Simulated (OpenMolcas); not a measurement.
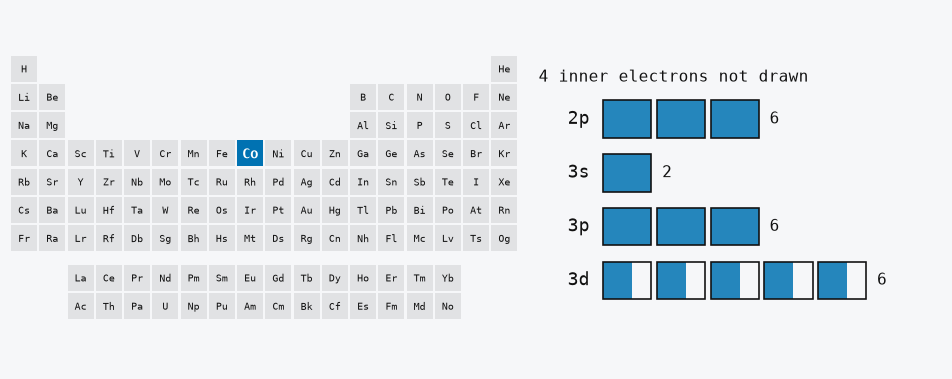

*Left, the place of cobalt in the periodic table; right, the outer shells of the leading configuration of the lowest level: a box for each of the 2l + 1 orbitals, shaded by the share of the shell that is filled, with the electron count at the right.*

Multiconfigurational calculation for Co³⁺ (part 1 of 2)

Co³⁺, among 5 point charges of −1.3 e at 2.03 Å, trigonal bipyramid (D3h), axial distortion 1.13, whose field is part of the energies. Computed at this level: state-averaged CASSCF, active space 6 electrons in the shell 3d, basis ANO-RCC-VTZP, DKH2 scalar Hamiltonian, spin-orbit coupling by RASSI with atomic mean-field integrals (OpenMolcas).

### Input file
```
&GATEWAY
Coord
1

Co 0.0 0.0 0.0
Basis=ANO-RCC-VTZP
Group=NoSym
NoMove
AngMom=0.0 0.0 0.0
AMFI
XField
5 Angstrom 0
2.030000 0.000000 0.000000 -1.300000
-1.015000 1.758032 0.000000 -1.300000
-1.015000 -1.758032 0.000000 -1.300000
0.000000 0.000000 2.293900 -1.300000
0.000000 0.000000 -2.293900 -1.300000
&SEWARD
&RASSCF
FileOrb=start.orb
Symmetry=1
Spin=5
nActEl=6 0 0
Inactive=9
Ras2=5
CIRoot=5 5 1
SDav=5
CIMx=300
Iter=120 100
PrWF=0.3
OrbListing=Nothing
MaxOrb=0
>>> COPY $Project.JobIph JOB001
&RASSCF
FileOrb=start.orb
Symmetry=1
Spin=3
nActEl=6 0 0
Inactive=9
Ras2=5
CIRoot=45 45 1
SDav=45
CIMx=300
Iter=120 100
PrWF=0.3
OrbListing=Nothing
MaxOrb=0
>>> COPY $Project.JobIph JOB002
&RASSCF
FileOrb=start.orb
Symmetry=1
Spin=1
nActEl=6 0 0
Inactive=9
Ras2=5
CIRoot=50 50 1
SDav=50
CIMx=300
Iter=120 100
PrWF=0.3
OrbListing=Nothing
MaxOrb=0
>>> COPY $Project.JobIph JOB003
&RASSI
NrOfJobIphs=3 5 45 50
1 2 3 4 5
1 2 3 4 5 6 7 8 9 10 11 12 13 14 15 16 17 18 19 20 21 22 23 24 25 26 27
28 29 30 31 32 33 34 35 36 37 38 39 40 41 42 43 44 45
1 2 3 4 5 6 7 8 9 10 11 12 13 14 15 16 17 18 19 20 21 22 23 24 25 26 27
28 29 30 31 32 33 34 35 36 37 38 39 40 41 42 43 44 45 46 47 48 49 50
IphNames
JOB001
JOB002
JOB003
EJob
SpinOrbit
DIPRint=1.0
SOCoupling=1000.0
Subsets=2
Property=9
'ANGMOM' 1 'ANGMOM' 2 'ANGMOM' 3 'MLTPL  1' 1 'MLTPL  1' 2 'MLTPL  1' 3
'AMFI' 1 'AMFI' 2 'AMFI' 3
SOProperty=3
'ANGMOM' 1 'ANGMOM' 2 'ANGMOM' 3
```

The file start.orb holds starting orbitals from an earlier step. A driver script formed the levels outside the program, from RASSI's spin-orbit matrix and the active-space energies, averaged over the components of each term or state.

### Output (extracts)
```
--- SEWARD ---
Basis set label: CO.ANO-RCC...6S5P3D2F1G.

      Electronic valence basis set:
      ------------------
      Associated Effective Charge  27.000000 au
      Associated Actual Charge     27.000000 au
      Nuclear Model: Point charge

      Shell  nPrim  nBasis  Cartesian Spherical Contaminant
         s      21       6        X
         p      15       5        X
         d      10       3                 X
         f       6       2                 X
         g       4       1                 X
                  Relativistic Douglas-Kroll-Hess integrals:
                    - DKH order of Hamiltonian: 2
                    - DKH order of Properties : 0
                  Atomic mean-field integrals
--- RASSCF ---
Wave function specifications:
      -----------------------------

      Number of closed shell electrons          18
      Number of electrons in active shells       6
      Max number of holes in RAS1 space          0
      Max nr of electrons in RAS3 space          0
      Number of inactive orbitals                9
      Number of active orbitals                  5
      Number of secondary orbitals              45
      Spin quantum number                      2.0
      State symmetry                             1
Orbital specifications:
      -----------------------

      Symmetry species                           1
                                                 a
      Frozen orbitals                            0
      Inactive orbitals                          9
      Active orbitals                            5
      RAS1 orbitals                              0
      RAS2 orbitals                              5
      RAS3 orbitals                              0
      Secondary orbitals                        45
      Deleted orbitals                           0
      Number of basis functions                 59
      Number of CSFs                             5
      Number of root(s) required                 5
      Iter CI   SX   CI       RASSCF       Energy    max ROT     max BLB   max BLB  Level Ln srch  Step   QN
          iter iter root      energy       change     param      element    value   shift minimum  type update
 Nr of preliminary CI iterations:   1
      Total energies have been shifted. Add                -1000.00 au
        1   1   11    0  -394.35731074    0.00E+00  -1.69E-01*  12  29 1  4.91E-01*  0.00   0.00    SX    NO
        2   1   13    0  -394.63325403   -2.76E-01*  6.60E-02    9  23 1  3.60E-01*  0.06   0.00    SX    NO
        3   1   12    0  -394.67096827   -3.77E-02* -5.14E-02    7  21 1 -1.70E-01*  0.00   0.00    SX    NO
        4   1   12    0  -394.68481627   -1.38E-02* -3.63E-02    9  23 1  1.27E-01*  0.00   0.00    SX    NO
        5   1   12    0  -394.69027551   -5.46E-03*  1.43E-02    7  21 1 -8.88E-02*  0.00   0.58    LS   YES
        6   1   10    0  -394.69679589   -6.52E-03*  1.52E-03   13  30 1  4.65E-03*  0.00   1.07    QN   YES
        7   1    8    0  -394.69683108   -3.52E-05*  1.70E-04    7  21 1  4.65E-04*  0.00   0.98    QN   YES
        8   1    7    0  -394.69683129   -2.11E-07* -3.60E-05    9  23 1  8.69E-05   0.00   0.88    QN   YES
        9   1    6    0  -394.69683130   -1.18E-08* -2.11E-05   12  16 1 -1.15E-05   0.00   0.96    QN   YES
       10   1    5    0  -394.69683130   -1.68E-10  -8.48E-06   12  16 1  7.74E-06   0.00   0.59    QN   YES
      Convergence after 10 iterations
       11   1    5    0  -394.69683130   -1.56E-10  -8.48E-06    7  14 1  2.60E-07   0.00   0.59    QN   YES
      Natural orbitals and occupation numbers for root  1
      sym 1:   1.000000   2.000000   1.000000   1.000000   1.000000
      Natural orbitals and occupation numbers for root  2
      sym 1:   2.000000   1.000000   1.000000   1.000000   1.000000
      Natural orbitals and occupation numbers for root  3
      sym 1:   2.000000   1.000000   1.000000   1.000000   1.000000
::    RASSCF root number  1 Total energy:  -1394.69973973
::    RASSCF root number  2 Total energy:  -1394.69973972
::    RASSCF root number  3 Total energy:  -1394.69554179
::    RASSCF root number  4 Total energy:  -1394.69554179
::    RASSCF root number  5 Total energy:  -1394.69359349
--- RASSCF ---
Wave function specifications:
      -----------------------------

      Number of closed shell electrons          18
      Number of electrons in active shells       6
      Max number of holes in RAS1 space          0
      Max nr of electrons in RAS3 space          0
      Number of inactive orbitals                9
      Number of active orbitals                  5
      Number of secondary orbitals              45
      Spin quantum number                      1.0
      State symmetry                             1
Orbital specifications:
      -----------------------

      Symmetry species                           1
                                                 a
      Frozen orbitals                            0
      Inactive orbitals                          9
      Active orbitals                            5
      RAS1 orbitals                              0
      RAS2 orbitals                              5
      RAS3 orbitals                              0
      Secondary orbitals                        45
      Deleted orbitals                           0
      Number of basis functions                 59
      Number of CSFs                            45
      Number of root(s) required                45
      Iter CI   SX   CI       RASSCF       Energy    max ROT     max BLB   max BLB  Level Ln srch  Step   QN
          iter iter root      energy       change     param      element    value   shift minimum  type update
 Nr of preliminary CI iterations:   1
      Total energies have been shifted. Add                -1000.00 au
        1   1   10    0  -394.51766609    0.00E+00  -9.84E-03   11  28 1 -2.11E-02*  0.00   0.00    SX    NO
        2   1   11    0  -394.51821299   -5.47E-04* -5.17E-03    8  22 1 -2.15E-02*  0.00   0.00    SX    NO
        3   1   11    0  -394.51834205   -1.29E-04* -4.10E-03    9  21 1  1.29E-02*  0.00   0.00    SX    NO
        4   1   11    0  -394.51840774   -6.57E-05*  2.99E-03    9  21 1 -1.00E-02*  0.00   0.00    SX    NO
        5   1   10    0  -394.51844418   -3.64E-05*  1.26E-03    9  21 1  7.34E-03*  0.00   0.58    LS   YES
        6   1    5    0  -394.51848793   -4.37E-05*  9.46E-06   11  28 1 -3.40E-05   0.00   1.01    QN   YES
        7   1    4    0  -394.51848793   -2.19E-09  -7.82E-07    7  23 1 -4.16E-06   0.00   1.04    QN   YES
      Convergence after  7 iterations
        8   1    4    0  -394.51848793   -1.52E-11  -7.82E-07    7  23 1 -6.55E-07   0.00   1.04    QN   YES
      Natural orbitals and occupation numbers for root  1
      sym 1:   1.610724   1.610724   0.475076   1.151738   1.151738
      Natural orbitals and occupation numbers for root  2
      sym 1:   1.001530   1.499994   0.999995   1.500003   0.998478
      Natural orbitals and occupation numbers for root  3
      sym 1:   0.998478   1.500003   0.999995   1.499994   1.001530
::    RASSCF root number  1 Total energy:  -1394.58379997
::    RASSCF root number  2 Total energy:  -1394.58323773
::    RASSCF root number  3 Total energy:  -1394.58323773
::    RASSCF root number  4 Total energy:  -1394.58241120
::    RASSCF root number  5 Total energy:  -1394.58241120
::    RASSCF root number  6 Total energy:  -1394.58033815
::    RASSCF root number  7 Total energy:  -1394.58033815
::    RASSCF root number  8 Total energy:  -1394.57921471
::    RASSCF root number  9 Total energy:  -1394.57920721
::    RASSCF root number 10 Total energy:  -1394.57841639
::    RASSCF root number 11 Total energy:  -1394.57841639
::    RASSCF root number 12 Total energy:  -1394.56847761
::    RASSCF root number 13 Total energy:  -1394.56847761
::    RASSCF root number 14 Total energy:  -1394.56813186
::    RASSCF root number 15 Total energy:  -1394.56298569
::    RASSCF root number 16 Total energy:  -1394.56296672
::    RASSCF root number 17 Total energy:  -1394.56272007
::    RASSCF root number 18 Total energy:  -1394.56272007
::    RASSCF root number 19 Total energy:  -1394.56247863
::    RASSCF root number 20 Total energy:  -1394.56216923
::    RASSCF root number 21 Total energy:  -1394.56216923
::    RASSCF root number 22 Total energy:  -1394.55226341
::    RASSCF root number 23 Total energy:  -1394.55224301
::    RASSCF root number 24 Total energy:  -1394.55123837
::    RASSCF root number 25 Total energy:  -1394.55123837
::    RASSCF root number 26 Total energy:  -1394.54825567
::    RASSCF root number 27 Total energy:  -1394.54825567
::    RASSCF root number 28 Total energy:  -1394.54815388
::    RASSCF root number 29 Total energy:  -1394.54815388
::    RASSCF root number 30 Total energy:  -1394.54793688
--- RASSCF ---
Wave function specifications:
      -----------------------------

      Number of closed shell electrons          18
      Number of electrons in active shells       6
      Max number of holes in RAS1 space          0
      Max nr of electrons in RAS3 space          0
      Number of inactive orbitals                9
      Number of active orbitals                  5
      Number of secondary orbitals              45
      Spin quantum number                      0.0
      State symmetry                             1
Orbital specifications:
      -----------------------

      Symmetry species                           1
                                                 a
      Frozen orbitals                            0
      Inactive orbitals                          9
      Active orbitals                            5
      RAS1 orbitals                              0
      RAS2 orbitals                              5
      RAS3 orbitals                              0
      Secondary orbitals                        45
      Deleted orbitals                           0
      Number of basis functions                 59
      Number of CSFs                            50
      Number of root(s) required                50
      Iter CI   SX   CI       RASSCF       Energy    max ROT     max BLB   max BLB  Level Ln srch  Step   QN
          iter iter root      energy       change     param      element    value   shift minimum  type update
 Nr of preliminary CI iterations:   1
      Total energies have been shifted. Add                -1000.00 au
        1   1   10    0  -394.42972556    0.00E+00  -4.43E-03   11  28 1 -9.55E-03*  0.00   0.00    SX    NO
        2   1   10    0  -394.42986043   -1.35E-04* -2.34E-03    9  21 1 -1.07E-02*  0.00   0.00    SX    NO
        3   1   10    0  -394.42989215   -3.17E-05*  1.86E-03    8  22 1  6.48E-03*  0.00   0.00    SX    NO
        4   1   10    0  -394.42990861   -1.65E-05* -1.36E-03    8  22 1 -5.04E-03*  0.00   0.00    SX    NO
        5   1    9    0  -394.42991775   -9.14E-06* -5.79E-04    8  22 1  3.71E-03*  0.00   0.57    LS   YES
        6   1    4    0  -394.42992897   -1.12E-05*  2.99E-06   11  28 1 -9.76E-06   0.00   1.00    QN   YES
        7   1    4    0  -394.42992897   -3.03E-10  -3.44E-07    8  22 1 -2.47E-06   0.00   1.10    QN   YES
      Convergence after  7 iterations
        8   1    4    0  -394.42992897   -2.96E-12  -3.44E-07    7  23 1 -1.41E-07   0.00   1.10    QN   YES
      Natural orbitals and occupation numbers for root  1
      sym 1:   1.819432   1.013796   0.334417   1.818559   1.013795
      Natural orbitals and occupation numbers for root  2
      sym 1:   1.818559   1.013796   0.334417   1.819432   1.013795
      Natural orbitals and occupation numbers for root  3
      sym 1:   1.500000   1.000588   1.000000   1.499999   0.999412
::    RASSCF root number  1 Total energy:  -1394.52750810
::    RASSCF root number  2 Total energy:  -1394.52750810
::    RASSCF root number  3 Total energy:  -1394.52525111
::    RASSCF root number  4 Total energy:  -1394.52525111
::    RASSCF root number  5 Total energy:  -1394.52493755
::    RASSCF root number  6 Total energy:  -1394.52492096
::    RASSCF root number  7 Total energy:  -1394.52211127
::    RASSCF root number  8 Total energy:  -1394.52211127
::    RASSCF root number  9 Total energy:  -1394.52141467
::    RASSCF root number 10 Total energy:  -1394.52093643
::    RASSCF root number 11 Total energy:  -1394.52093642
::    RASSCF root number 12 Total energy:  -1394.51994174
::    RASSCF root number 13 Total energy:  -1394.51994174
::    RASSCF root number 14 Total energy:  -1394.51524582
::    RASSCF root number 15 Total energy:  -1394.51441740
::    RASSCF root number 16 Total energy:  -1394.51441740
::    RASSCF root number 17 Total energy:  -1394.51389906
::    RASSCF root number 18 Total energy:  -1394.51389906
::    RASSCF root number 19 Total energy:  -1394.51159074
::    RASSCF root number 20 Total energy:  -1394.51159074
::    RASSCF root number 21 Total energy:  -1394.50930522
::    RASSCF root number 22 Total energy:  -1394.50928871
::    RASSCF root number 23 Total energy:  -1394.48253782
::    RASSCF root number 24 Total energy:  -1394.46969196
::    RASSCF root number 25 Total energy:  -1394.46969196
::    RASSCF root number 26 Total energy:  -1394.46754299
::    RASSCF root number 27 Total energy:  -1394.46754299
::    RASSCF root number 28 Total energy:  -1394.46368554
::    RASSCF root number 29 Total energy:  -1394.43182836
::    RASSCF root number 30 Total energy:  -1394.43182836
```

(Continued in part 2.) Outcome of the run: converged.

The OpenMolcas run behind this needed 28 s of wall time on one thread (processor not recorded).
